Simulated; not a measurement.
# ZrN2 (singlet): PBE, r2SCAN, PBE0, B3LYP, wB97M-V, B2PLYP, RKS PBE0, RPA-PBE over displaced geometries, def2-SVP, part 2 of 3

Gaussian basis; def2-SVP, all electrons in the functionals, frozen cores in the correlation of double hybrids and RPA. The steps go on from the part before.

**10. PBE0, displaced geometry v2**

Input file in.yaml:

```yaml
crystal:
  periodic: [false, false, false]
  atoms:
    - {symbol: Zr, position_ang: [0.029735, 0.001841, -0.471887]}
    - {symbol: N, position_ang: [-0.135139, 0.606678, 1.540763]}
    - {symbol: N, position_ang: [-0.058519, -0.618672, 1.532583]}
basis:
  gaussian: {orbitals: def2-SVP}
magnetization: {spin_polarized: true, initial_magnetization: 0}
hamiltonian: {xc: {name: PBE0}}
output: {forces: true, orbitals: {seedname: orbitals}}
```

Launch:

```bash
$ dft run in.yaml --threads 1 --pin off --events-out ev --progress --plain --max-ram 2393MiB
```

Output:

```text
Functional definition: PBE0
  name "PBE0"
  cite "Adamo & Barone, J. Chem. Phys. 110, 6158 (1999) doi:10.1063/1.478522"
  cite "Perdew, Burke & Ernzerhof, Phys. Rev. Lett. 77, 3865 (1996) doi:10.1103/PhysRevLett.77.3865"
  parent pbe
  parameter a = 0.25
  parameter kappa = 0.804
  parameter beta = 0.06672455060314922
  exchange = (1 - a)*pbe_x(kappa = kappa, mu = beta*pi^2/3) + a*exact_x
  correlation = pbe_c(beta = beta)
614 factors; integrals over basis functions are off by at most 1.2e-3 eV
mean field evaluation 1: about -4214.9801 eV, gradient 7.6e1 eV
mean field evaluation 2: about -3642.2823 eV, gradient 2.3e2 eV
mean field evaluation 4: about -4248.2361 eV, gradient 1.4e1 eV
mean field evaluation 8: about -4249.5127 eV, gradient 1.4e0 eV
mean field evaluation 16: about -4249.6279 eV, gradient 1.1e-2 eV
mean field evaluation 32: about -4250.8809 eV, gradient 6.8e-2 eV
mean field evaluation 64: about -4250.6161 eV, gradient 2.1e-1 eV
mean field evaluation 96: about -4250.6077 eV, gradient 7.6e-1 eV
mean field evaluation 128: about -4250.4851 eV, gradient 4.0e-1 eV
mean field evaluation 160: about -4249.6898 eV, gradient 6.7e-1 eV
mean field -4250.88108798 eV, -156.2169986326 hartree, gradient 3.3e-6 eV, S^2 0.942941; 17 other end points of the search recorded, 0 dependent functions left out
the calculation of the forces begins
reference -4250.88112366 eV, -156.2169999438 hartree; 13, 13 occupied and 46, 46 virtual orbitals, 614 factors
Total energy: -4250.88112366 eV, -156.2169999438 hartree
Atom 0 at     0.029735     0.001841    -0.471887 Å, force    -0.078306     0.025935     1.212482 eV/Å
Atom 1 at    -0.135139     0.606678     1.540763 Å, force     0.144803    -1.651746    -0.667448 eV/Å
Atom 2 at    -0.058519    -0.618672     1.532583 Å, force    -0.066497     1.625811    -0.545034 eV/Å
Dipole moment:     0.057623     0.001909    -0.912850 e Å
```

It took 30 s on 1 thread of Arm Neoverse V2, shared host.

From the report: ⟨S²⟩ of the determinant 0.943 (pure singlet: 0.00). The determinant is far from a pure spin state, so its energy mixes those of several spin states (harmless only where they are near-degenerate, as at dissociation).

From charge 0, singlet: +2.2 kJ/mol.

Orbitals, density, ELF and potential are computed afterwards from the orbital file.

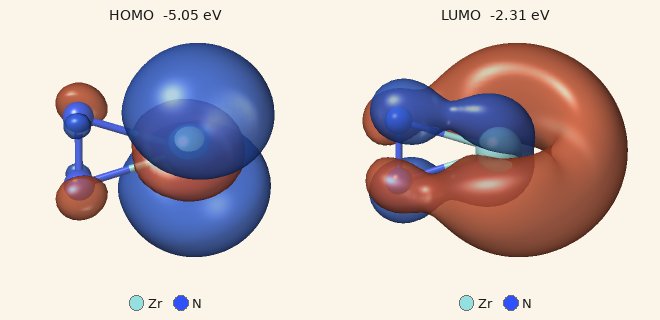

PBE0/def2-SVP orbitals (alpha spin) near the gap, drawn at the value that encloses 70 % of each; the two colours are the two signs.

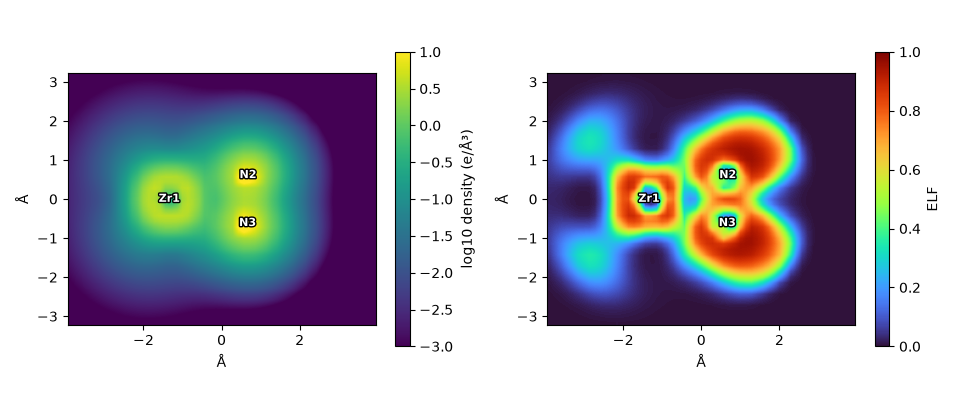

Density (left) and ELF (right) in a plane through or near 3 of the atoms.

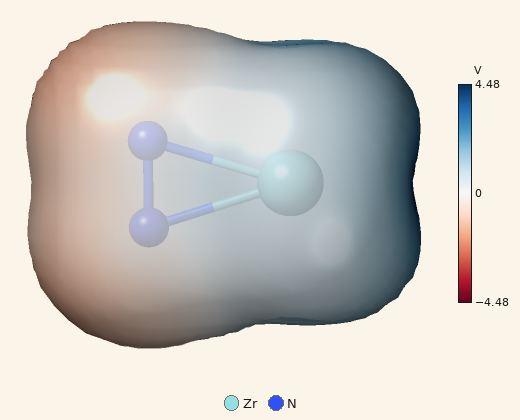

The potential that a unit positive charge feels on the 0.002 e/bohr³ surface, from -1.59 V near N2 to 4.48 V near Zr1.

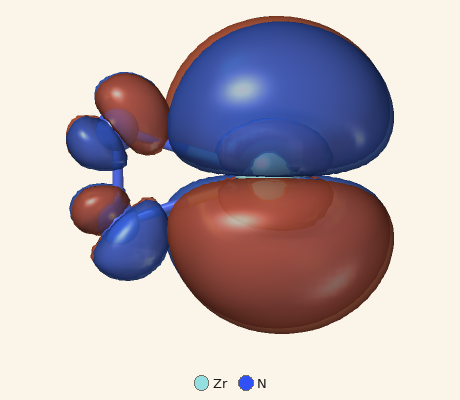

Spin density at ±0.01 e/Å³ (alpha excess blue, beta excess red).

**11. B3LYP, charge 0, singlet**

Input file in.yaml:

```yaml
crystal:
  periodic: [false, false, false]
  atoms:
    - {symbol: Zr, position_ang: [0.000000, 0.000000, -0.470124]}
    - {symbol: N, position_ang: [0.000000, 0.596463, 1.530933]}
    - {symbol: N, position_ang: [0.000000, -0.596463, 1.530933]}
basis:
  gaussian: {orbitals: def2-SVP}
magnetization: {spin_polarized: true, initial_magnetization: 0}
hamiltonian: {xc: {name: B3LYP}}
```

Same command.

Output, cut to the lines that bear on the results:

```text
Functional definition: B3LYP
  name "B3LYP"
  cite "Stephens, Devlin, Chabalowski & Frisch, J. Phys. Chem. 98, 11623 (1994) doi:10.1021/j100096a001"
  cite "Becke, Phys. Rev. A 38, 3098 (1988) doi:10.1103/PhysRevA.38.3098"
  cite "Lee, Yang & Parr, Phys. Rev. B 37, 785 (1988) doi:10.1103/PhysRevB.37.785"
  cite "Vosko, Wilk & Nusair, Can. J. Phys. 58, 1200 (1980) doi:10.1139/p80-159"
[...]
614 factors; integrals over basis functions are off by at most 1.2e-3 eV
[...]
mean field -4255.04528472 eV, -156.3700300401 hartree, gradient 3.6e-6 eV, S^2 0.882767; 11 other end points of the search recorded, 0 dependent functions left out
reference -4255.04548966 eV, -156.3700375715 hartree; 13, 13 occupied and 46, 46 virtual orbitals, 614 factors
Total energy: -4255.04548966 eV, -156.3700375715 hartree
```

Run time: 30 s. Hardware: 1 thread of Arm Neoverse V2, shared host.

From the report: ⟨S²⟩ of the determinant 0.883 (pure singlet: 0.00). The determinant is far from a pure spin state, so its energy mixes those of several spin states (harmless only where they are near-degenerate, as at dissociation).

**12. B3LYP, displaced geometry v1**

Input file in.yaml:

```yaml
crystal:
  periodic: [false, false, false]
  atoms:
    - {symbol: Zr, position_ang: [-0.005439, -0.003175, -0.462498]}
    - {symbol: N, position_ang: [-0.006272, 0.577146, 1.527406]}
    - {symbol: N, position_ang: [0.041692, -0.556470, 1.484792]}
basis:
  gaussian: {orbitals: def2-SVP}
magnetization: {spin_polarized: true, initial_magnetization: 0}
hamiltonian: {xc: {name: B3LYP}}
```

Same command.

Output, cut to the lines that bear on the results:

```text
Functional definition: B3LYP
  name "B3LYP"
  cite "Stephens, Devlin, Chabalowski & Frisch, J. Phys. Chem. 98, 11623 (1994) doi:10.1021/j100096a001"
  cite "Becke, Phys. Rev. A 38, 3098 (1988) doi:10.1103/PhysRevA.38.3098"
  cite "Lee, Yang & Parr, Phys. Rev. B 37, 785 (1988) doi:10.1103/PhysRevB.37.785"
  cite "Vosko, Wilk & Nusair, Can. J. Phys. 58, 1200 (1980) doi:10.1139/p80-159"
[...]
614 factors; integrals over basis functions are off by at most 1.5e-3 eV
[...]
mean field -4254.75782813 eV, -156.3594662055 hartree, gradient 1.7e-5 eV, S^2 0.871589; 3 other end points of the search recorded, 0 dependent functions left out
reference -4254.75803120 eV, -156.3594736680 hartree; 13, 13 occupied and 46, 46 virtual orbitals, 614 factors
Total energy: -4254.75803120 eV, -156.3594736680 hartree
```

Run time: 25 s. Hardware: 1 thread of Arm Neoverse V2, shared host.

From the report: ⟨S²⟩ of the determinant 0.872 (pure singlet: 0.00). The determinant is far from a pure spin state, so its energy mixes those of several spin states (harmless only where they are near-degenerate, as at dissociation).

From charge 0, singlet: +27.7 kJ/mol.

**13. B3LYP, displaced geometry v2**

Input file in.yaml:

```yaml
crystal:
  periodic: [false, false, false]
  atoms:
    - {symbol: Zr, position_ang: [0.029735, 0.001841, -0.471887]}
    - {symbol: N, position_ang: [-0.135139, 0.606678, 1.540763]}
    - {symbol: N, position_ang: [-0.058519, -0.618672, 1.532583]}
basis:
  gaussian: {orbitals: def2-SVP}
magnetization: {spin_polarized: true, initial_magnetization: 0}
hamiltonian: {xc: {name: B3LYP}}
```

The command is unchanged.

Output, cut to the lines that bear on the results:

```text
Functional definition: B3LYP
  name "B3LYP"
  cite "Stephens, Devlin, Chabalowski & Frisch, J. Phys. Chem. 98, 11623 (1994) doi:10.1021/j100096a001"
  cite "Becke, Phys. Rev. A 38, 3098 (1988) doi:10.1103/PhysRevA.38.3098"
  cite "Lee, Yang & Parr, Phys. Rev. B 37, 785 (1988) doi:10.1103/PhysRevB.37.785"
  cite "Vosko, Wilk & Nusair, Can. J. Phys. 58, 1200 (1980) doi:10.1139/p80-159"
[...]
614 factors; integrals over basis functions are off by at most 1.2e-3 eV
[...]
mean field -4255.04358397 eV, -156.3699675387 hartree, gradient 2.0e-5 eV, S^2 0.895965; 11 other end points of the search recorded, 0 dependent functions left out
reference -4255.04378990 eV, -156.3699751065 hartree; 13, 13 occupied and 46, 46 virtual orbitals, 614 factors
Total energy: -4255.04378990 eV, -156.3699751065 hartree
```

Run time: 30 s. Hardware: 1 thread of Arm Neoverse V2, shared host.

From the report: ⟨S²⟩ of the determinant 0.896 (pure singlet: 0.00). The determinant is far from a pure spin state, so its energy mixes those of several spin states (harmless only where they are near-degenerate, as at dissociation).

From charge 0, singlet: +0.2 kJ/mol.

**14. wB97M-V, charge 0, singlet**

Input file in.yaml:

```yaml
crystal:
  periodic: [false, false, false]
  atoms:
    - {symbol: Zr, position_ang: [0.000000, 0.000000, -0.470124]}
    - {symbol: N, position_ang: [0.000000, 0.596463, 1.530933]}
    - {symbol: N, position_ang: [0.000000, -0.596463, 1.530933]}
basis:
  gaussian: {orbitals: def2-SVP}
magnetization: {spin_polarized: true, initial_magnetization: 0}
hamiltonian: {xc: {name: wB97M-V}}
output: {forces: true, orbitals: {seedname: orbitals}}
```

Same command.

Output:

```text
Functional definition: wB97M-V
  name "wB97M-V"
  cite "Mardirossian & Head-Gordon, J. Chem. Phys. 144, 214110 (2016) doi:10.1063/1.4952647"
  cite "Becke, J. Chem. Phys. 107, 8554 (1997) doi:10.1063/1.475007"
  cite "Vydrov & Van Voorhis, J. Chem. Phys. 133, 244103 (2010) doi:10.1063/1.3521275"
  # Of w^i u^j: cxij and so on, Table III.
  parameter omega = 0.3/bohr
  parameter cx = 0.15
  parameter cx01 = 1.007
  parameter cx10 = 0.259
  parameter css00 = 0.443
  parameter css04 = -1.437
  parameter css10 = -4.535
  parameter css20 = -3.390
  parameter css43 = 4.278
  parameter cos00 = 1.000
  parameter cos10 = 1.358
  parameter cos20 = 2.924
  parameter cos21 = -8.812
  parameter cos60 = -1.390
  parameter cos61 = 9.142
  parameter b = 6.0
  parameter c = 0.01
  gx(w, u) = 1 - cx + cx01*u + cx10*w
  gss(w, u) = css00 + css04*u^4 + css10*w + css20*w^2 + css43*w^4*u^3
  gos(w, u) = cos00 + cos10*w + (cos20 + cos21*u)*w^2 + (cos60 + cos61*u)*w^6
  exchange = spin_sum(e_x_unif_sr(omega)*gx(b97_w, b97_u_x)) + cx*exact_x_sr(omega) + exact_x_lr(omega)
  correlation = spin_sum(e_c_pw_mod_same_spin*gss(b97_w, b97_u_same))
      + integral(e_c_pw_mod_opposite_spin*gos(b97_w_opposite, b97_u_opposite)) + vv10(b, c)
614 factors; integrals over basis functions are off by at most 1.2e-3 eV
148 factors; integrals over basis functions are off by at most 6.2e-5 eV
mean field evaluation 1: about -4244.9082 eV, gradient 3.1e1 eV
mean field evaluation 2: about -4230.5484 eV, gradient 6.6e1 eV
mean field evaluation 4: about -4251.1225 eV, gradient 2.0e0 eV
mean field evaluation 8: about -4251.2666 eV, gradient 1.7e-1 eV
mean field evaluation 16: about -4251.2704 eV, gradient 8.8e-3 eV
mean field evaluation 32: about -4251.2692 eV, gradient 4.9e-1 eV
mean field evaluation 64: about -4251.2704 eV, gradient 1.2e-5 eV
mean field -4251.38363113 eV, -156.2354667525 hartree, gradient 8.5e-6 eV, S^2 0.650009; 8 other end points of the search recorded, 0 dependent functions left out
the calculation of the forces begins
reference -4251.38368367 eV, -156.2354686835 hartree; 13, 13 occupied and 46, 46 virtual orbitals, 614 factors
Total energy: -4251.38368367 eV, -156.2354686835 hartree
Atom 0 at     0.000000     0.000000    -0.470124 Å, force    -0.000000    -0.000000     0.065024 eV/Å
Atom 1 at     0.000000     0.596463     1.530933 Å, force    -0.000001     0.680347    -0.032512 eV/Å
Atom 2 at     0.000000    -0.596463     1.530933 Å, force     0.000001    -0.680347    -0.032512 eV/Å
Dipole moment:    -0.000000    -0.000000    -0.758611 e Å
```

Run time: 53 s. Hardware: 1 thread of Arm Neoverse V2, shared host; peak memory 0.31 GiB.

From the report: ⟨S²⟩ of the determinant 0.650 (pure singlet: 0.00). The determinant is far from a pure spin state, so its energy mixes those of several spin states (harmless only where they are near-degenerate, as at dissociation).

**15. wB97M-V, displaced geometry v1**

Input file in.yaml:

```yaml
crystal:
  periodic: [false, false, false]
  atoms:
    - {symbol: Zr, position_ang: [-0.005439, -0.003175, -0.462498]}
    - {symbol: N, position_ang: [-0.006272, 0.577146, 1.527406]}
    - {symbol: N, position_ang: [0.041692, -0.556470, 1.484792]}
basis:
  gaussian: {orbitals: def2-SVP}
magnetization: {spin_polarized: true, initial_magnetization: 0}
hamiltonian: {xc: {name: wB97M-V}}
output: {forces: true, orbitals: {seedname: orbitals}}
```

Launched as before.

Output:

```text
Functional definition: wB97M-V
  name "wB97M-V"
  cite "Mardirossian & Head-Gordon, J. Chem. Phys. 144, 214110 (2016) doi:10.1063/1.4952647"
  cite "Becke, J. Chem. Phys. 107, 8554 (1997) doi:10.1063/1.475007"
  cite "Vydrov & Van Voorhis, J. Chem. Phys. 133, 244103 (2010) doi:10.1063/1.3521275"
  # Of w^i u^j: cxij and so on, Table III.
  parameter omega = 0.3/bohr
  parameter cx = 0.15
  parameter cx01 = 1.007
  parameter cx10 = 0.259
  parameter css00 = 0.443
  parameter css04 = -1.437
  parameter css10 = -4.535
  parameter css20 = -3.390
  parameter css43 = 4.278
  parameter cos00 = 1.000
  parameter cos10 = 1.358
  parameter cos20 = 2.924
  parameter cos21 = -8.812
  parameter cos60 = -1.390
  parameter cos61 = 9.142
  parameter b = 6.0
  parameter c = 0.01
  gx(w, u) = 1 - cx + cx01*u + cx10*w
  gss(w, u) = css00 + css04*u^4 + css10*w + css20*w^2 + css43*w^4*u^3
  gos(w, u) = cos00 + cos10*w + (cos20 + cos21*u)*w^2 + (cos60 + cos61*u)*w^6
  exchange = spin_sum(e_x_unif_sr(omega)*gx(b97_w, b97_u_x)) + cx*exact_x_sr(omega) + exact_x_lr(omega)
  correlation = spin_sum(e_c_pw_mod_same_spin*gss(b97_w, b97_u_same))
      + integral(e_c_pw_mod_opposite_spin*gos(b97_w_opposite, b97_u_opposite)) + vv10(b, c)
614 factors; integrals over basis functions are off by at most 1.5e-3 eV
148 factors; integrals over basis functions are off by at most 6.1e-5 eV
mean field evaluation 1: about -4244.4824 eV, gradient 3.2e1 eV
mean field evaluation 2: about -4232.6561 eV, gradient 6.2e1 eV
mean field evaluation 4: about -4250.8884 eV, gradient 1.9e0 eV
mean field evaluation 8: about -4251.0319 eV, gradient 2.9e-1 eV
mean field evaluation 16: about -4251.0397 eV, gradient 8.1e-3 eV
mean field evaluation 32: about -4251.0789 eV, gradient 5.5e-1 eV
mean field evaluation 64: about -4250.6262 eV, gradient 4.0e0 eV
mean field -4251.13954129 eV, -156.2264966165 hartree, gradient 2.0e-5 eV, S^2 0.627693; 8 other end points of the search recorded, 0 dependent functions left out
the calculation of the forces begins
reference -4251.13959322 eV, -156.2264985248 hartree; 13, 13 occupied and 46, 46 virtual orbitals, 614 factors
Total energy: -4251.13959322 eV, -156.2264985248 hartree
Atom 0 at    -0.005439    -0.003175    -0.462498 Å, force    -0.028644     0.226346    -1.573462 eV/Å
Atom 1 at    -0.006272     0.577146     1.527406 Å, force    -0.288766     6.932921     0.639781 eV/Å
Atom 2 at     0.041692    -0.556470     1.484792 Å, force     0.317410    -7.159267     0.933681 eV/Å
Dipole moment:    -0.006915    -0.020578    -0.646717 e Å
```

Wall time 51 s (1 thread of Arm Neoverse V2, shared host); peak memory 0.31 GiB.

From the report: ⟨S²⟩ of the determinant 0.628 (pure singlet: 0.00). The determinant is far from a pure spin state, so its energy mixes those of several spin states (harmless only where they are near-degenerate, as at dissociation).

From charge 0, singlet: +23.6 kJ/mol.

**16. wB97M-V, displaced geometry v2**

Input file in.yaml:

```yaml
crystal:
  periodic: [false, false, false]
  atoms:
    - {symbol: Zr, position_ang: [0.029735, 0.001841, -0.471887]}
    - {symbol: N, position_ang: [-0.135139, 0.606678, 1.540763]}
    - {symbol: N, position_ang: [-0.058519, -0.618672, 1.532583]}
basis:
  gaussian: {orbitals: def2-SVP}
magnetization: {spin_polarized: true, initial_magnetization: 0}
hamiltonian: {xc: {name: wB97M-V}}
output: {forces: true, orbitals: {seedname: orbitals}}
```

Same command.

Output:

```text
Functional definition: wB97M-V
  name "wB97M-V"
  cite "Mardirossian & Head-Gordon, J. Chem. Phys. 144, 214110 (2016) doi:10.1063/1.4952647"
  cite "Becke, J. Chem. Phys. 107, 8554 (1997) doi:10.1063/1.475007"
  cite "Vydrov & Van Voorhis, J. Chem. Phys. 133, 244103 (2010) doi:10.1063/1.3521275"
  # Of w^i u^j: cxij and so on, Table III.
  parameter omega = 0.3/bohr
  parameter cx = 0.15
  parameter cx01 = 1.007
  parameter cx10 = 0.259
  parameter css00 = 0.443
  parameter css04 = -1.437
  parameter css10 = -4.535
  parameter css20 = -3.390
  parameter css43 = 4.278
  parameter cos00 = 1.000
  parameter cos10 = 1.358
  parameter cos20 = 2.924
  parameter cos21 = -8.812
  parameter cos60 = -1.390
  parameter cos61 = 9.142
  parameter b = 6.0
  parameter c = 0.01
  gx(w, u) = 1 - cx + cx01*u + cx10*w
  gss(w, u) = css00 + css04*u^4 + css10*w + css20*w^2 + css43*w^4*u^3
  gos(w, u) = cos00 + cos10*w + (cos20 + cos21*u)*w^2 + (cos60 + cos61*u)*w^6
  exchange = spin_sum(e_x_unif_sr(omega)*gx(b97_w, b97_u_x)) + cx*exact_x_sr(omega) + exact_x_lr(omega)
  correlation = spin_sum(e_c_pw_mod_same_spin*gss(b97_w, b97_u_same))
      + integral(e_c_pw_mod_opposite_spin*gos(b97_w_opposite, b97_u_opposite)) + vv10(b, c)
614 factors; integrals over basis functions are off by at most 1.2e-3 eV
148 factors; integrals over basis functions are off by at most 6.3e-5 eV
mean field evaluation 1: about -4245.0121 eV, gradient 3.0e1 eV
mean field evaluation 2: about -4229.3072 eV, gradient 6.8e1 eV
mean field evaluation 4: about -4251.0815 eV, gradient 2.0e0 eV
mean field evaluation 8: about -4251.2200 eV, gradient 3.3e-1 eV
mean field evaluation 16: about -4251.2268 eV, gradient 9.2e-3 eV
mean field evaluation 32: about -4251.2723 eV, gradient 5.7e-1 eV
mean field evaluation 64: about -4250.3040 eV, gradient 7.4e0 eV
mean field -4251.35340667 eV, -156.2343560244 hartree, gradient 1.3e-5 eV, S^2 0.677438; 9 other end points of the search recorded, 0 dependent functions left out
the calculation of the forces begins
reference -4251.35345935 eV, -156.2343579604 hartree; 13, 13 occupied and 46, 46 virtual orbitals, 614 factors
Total energy: -4251.35345935 eV, -156.2343579604 hartree
Atom 0 at     0.029735     0.001841    -0.471887 Å, force    -0.051753     0.030691     0.788041 eV/Å
Atom 1 at    -0.135139     0.606678     1.540763 Å, force     0.154468    -2.015876    -0.462724 eV/Å
Atom 2 at    -0.058519    -0.618672     1.532583 Å, force    -0.102715     1.985185    -0.325317 eV/Å
Dipole moment:     0.051964     0.000929    -0.822416 e Å
```

Run time: 56 s. Hardware: 1 thread of Arm Neoverse V2, shared host; peak memory 0.31 GiB.

From the report: ⟨S²⟩ of the determinant 0.677 (pure singlet: 0.00). The determinant is far from a pure spin state, so its energy mixes those of several spin states (harmless only where they are near-degenerate, as at dissociation).

From charge 0, singlet: +2.9 kJ/mol.

**17. B2PLYP, charge 0, singlet**

Input file in.yaml:

```yaml
crystal:
  periodic: [false, false, false]
  atoms:
    - {symbol: Zr, position_ang: [0.000000, 0.000000, -0.470124]}
    - {symbol: N, position_ang: [0.000000, 0.596463, 1.530933]}
    - {symbol: N, position_ang: [0.000000, -0.596463, 1.530933]}
basis:
  gaussian: {orbitals: def2-SVP}
magnetization: {spin_polarized: true, initial_magnetization: 0}
hamiltonian: {xc: {name: B2PLYP}}
correlation: {electrons: outside_noble_gas}
```

The command is unchanged.

Output, cut to the lines that bear on the results:

```text
Functional definition: B2PLYP
  name "B2PLYP"
  cite "Grimme, J. Chem. Phys. 124, 034108 (2006) doi:10.1063/1.2148954"
  cite "Becke, Phys. Rev. A 38, 3098 (1988) doi:10.1103/PhysRevA.38.3098"
  cite "Lee, Yang & Parr, Phys. Rev. B 37, 785 (1988) doi:10.1103/PhysRevB.37.785"
[...]
614 factors; integrals over basis functions are off by at most 1.2e-3 eV
[...]
mean field -4243.72181047 eV, -155.9539000368 hartree, gradient 2.5e-6 eV, S^2 0.868869; 12 other end points of the search recorded, 0 dependent functions left out
6 core orbitals not correlated: weight in the atoms' cores, before any rotation towards them, 0.932 or more for the frozen orbitals, at most 0.064 for the correlated occupied ones
reference -4243.72194130 eV, -155.9539048447 hartree; 7, 7 occupied and 46, 46 virtual orbitals, 614 factors
second order -13.96558235 eV of doubles, -0.00000000 eV of singles
Total energy: -4247.49264853 eV, -156.0924757797 hartree
```

Wall time 27 s (1 thread of Arm Neoverse V2, shared host).

From the report: ⟨S²⟩ of the determinant 0.869 (pure singlet: 0.00). The determinant is far from a pure spin state, so its energy mixes those of several spin states (harmless only where they are near-degenerate, as at dissociation).

**18. B2PLYP, displaced geometry v1**

Input file in.yaml:

```yaml
crystal:
  periodic: [false, false, false]
  atoms:
    - {symbol: Zr, position_ang: [-0.005439, -0.003175, -0.462498]}
    - {symbol: N, position_ang: [-0.006272, 0.577146, 1.527406]}
    - {symbol: N, position_ang: [0.041692, -0.556470, 1.484792]}
basis:
  gaussian: {orbitals: def2-SVP}
magnetization: {spin_polarized: true, initial_magnetization: 0}
hamiltonian: {xc: {name: B2PLYP}}
correlation: {electrons: outside_noble_gas}
```

Same command.

Output, cut to the lines that bear on the results:

```text
Functional definition: B2PLYP
  name "B2PLYP"
  cite "Grimme, J. Chem. Phys. 124, 034108 (2006) doi:10.1063/1.2148954"
  cite "Becke, Phys. Rev. A 38, 3098 (1988) doi:10.1103/PhysRevA.38.3098"
  cite "Lee, Yang & Parr, Phys. Rev. B 37, 785 (1988) doi:10.1103/PhysRevB.37.785"
[...]
614 factors; integrals over basis functions are off by at most 1.5e-3 eV
[...]
mean field -4243.52990709 eV, -155.9468477176 hartree, gradient 2.8e-6 eV, S^2 0.856648; 9 other end points of the search recorded, 0 dependent functions left out
6 core orbitals not correlated: weight in the atoms' cores, before any rotation towards them, 0.883 or more for the frozen orbitals, at most 0.112 for the correlated occupied ones
reference -4243.53003620 eV, -155.9468524625 hartree; 7, 7 occupied and 46, 46 virtual orbitals, 614 factors
second order -13.46728903 eV of doubles, -0.00000000 eV of singles
Total energy: -4247.16620424 eV, -156.0804791733 hartree
```

Run time: 20 s. Hardware: 1 thread of Arm Neoverse V2, shared host.

From the report: ⟨S²⟩ of the determinant 0.857 (pure singlet: 0.00). The determinant is far from a pure spin state, so its energy mixes those of several spin states (harmless only where they are near-degenerate, as at dissociation).

From charge 0, singlet: +31.5 kJ/mol.

(Continued in part 3 of 3.)
